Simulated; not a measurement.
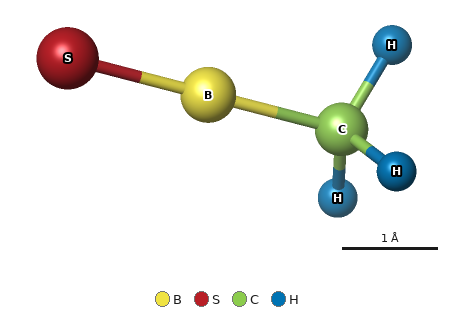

The structure as given in the input (ball-and-stick view, seen at a tilt). Bond lengths as drawn: B–C 1.52 Å, B–S 1.61 Å and C–H 1.09 Å.

## Single-point calculation of CH₃BS

- system: CH₃BS
- method: RKS B97M-V/def2-TZVPP

The geometry comes from this level: PBE0-D4/def2-TZVP.

Input
```yaml
crystal:
  periodic: [false, false, false]
  atoms:
    - {symbol: B, position_ang: [-1.425619, 0.574318, -0.771182]}
    - {symbol: S, position_ang: [-1.032793, 0.524039, -2.329818]}
    - {symbol: C, position_ang: [-1.796204, 0.621258, 0.706675]}
    - {symbol: H, position_ang: [-2.820499, 0.979371, 0.838877]}
    - {symbol: H, position_ang: [-1.722418, -0.372399, 1.156417]}
    - {symbol: H, position_ang: [-1.127956, 1.292405, 1.252635]}
basis:
  gaussian: {orbitals: def2-TZVPP}
hamiltonian: {xc: {name: B97M-V}}
```

Launched with:
```bash
dft run in.yaml --threads 4 --pin off --events-out ev --progress --plain --max-ram 9574MiB
```

Log
```
Functional definition: B97M-V
  name "B97M-V"
  cite "Mardirossian & Head-Gordon, J. Chem. Phys. 142, 074111 (2015) doi:10.1063/1.4907719"
  cite "Becke, J. Chem. Phys. 107, 8554 (1997) doi:10.1063/1.475007"
  cite "Vydrov & Van Voorhis, J. Chem. Phys. 133, 244103 (2010) doi:10.1063/1.3521275"
  # Of w^i u^j: cxij and so on, Table III.
  parameter cx00 = 1.000
  parameter cx01 = 1.308
  parameter cx02 = 1.901
  parameter cx10 = 0.416
  parameter cx11 = 3.070
  parameter css00 = 1.000
  parameter css02 = -1.855
  parameter css10 = -5.668
  parameter css32 = -20.497
  parameter css42 = -20.364
  parameter cos00 = 1.000
  parameter cos01 = 1.573
  parameter cos03 = -6.298
  parameter cos10 = 2.535
  parameter cos32 = -6.427
  parameter b = 6.0
  parameter c = 0.01
  gx(w, u) = cx00 + cx01*u + cx02*u^2 + (cx10 + cx11*u)*w
  gss(w, u) = css00 + css02*u^2 + css10*w + (css32*w^3 + css42*w^4)*u^2
  gos(w, u) = cos00 + cos01*u + cos03*u^3 + cos10*w + cos32*w^3*u^2
  exchange = spin_sum(e_x_unif_s*gx(b97_w, b97_u_x))
  correlation = spin_sum(e_c_pw_mod_same_spin*gss(b97_w, b97_u_same))
      + integral(e_c_pw_mod_opposite_spin*gos(b97_w_opposite, b97_u_opposite)) + vv10(b, c)
810 factors; their error is unknown
mean field evaluation 1: about -12590.3970 eV, gradient 5.3e1 eV
mean field evaluation 2: about -12582.1663 eV, gradient 7.2e1 eV
mean field evaluation 4: about -12597.1636 eV, gradient 5.1e0 eV
mean field evaluation 8: about -12597.2207 eV, gradient 4.0e-1 eV
mean field evaluation 16: about -12597.2209 eV, gradient 2.5e-5 eV
mean field -12597.22089368 eV, -462.9393291396 hartree, gradient 2.9e-5 eV, S^2 0.000000; 0 other end points of the search recorded, 0 dependent functions left out
reference -12597.22094410 eV, -462.9393309926 hartree; 15, 15 occupied and 131, 131 virtual orbitals, 810 factors
Total energy: -12597.22094410 eV, -462.9393309926 hartree
```

Results in brief

| quantity | value |
| --- | --- |
| outcome | converged |
| total energy | −12597.2209 eV |
| SCF solution under orbital rotations | stable |
| hardware | 4 threads of AMD EPYC, 31 GiB of memory available, shared host |
| wall time | 1.1 s (CPU time 3.9 s) |
| peak memory | 0.48 GiB |
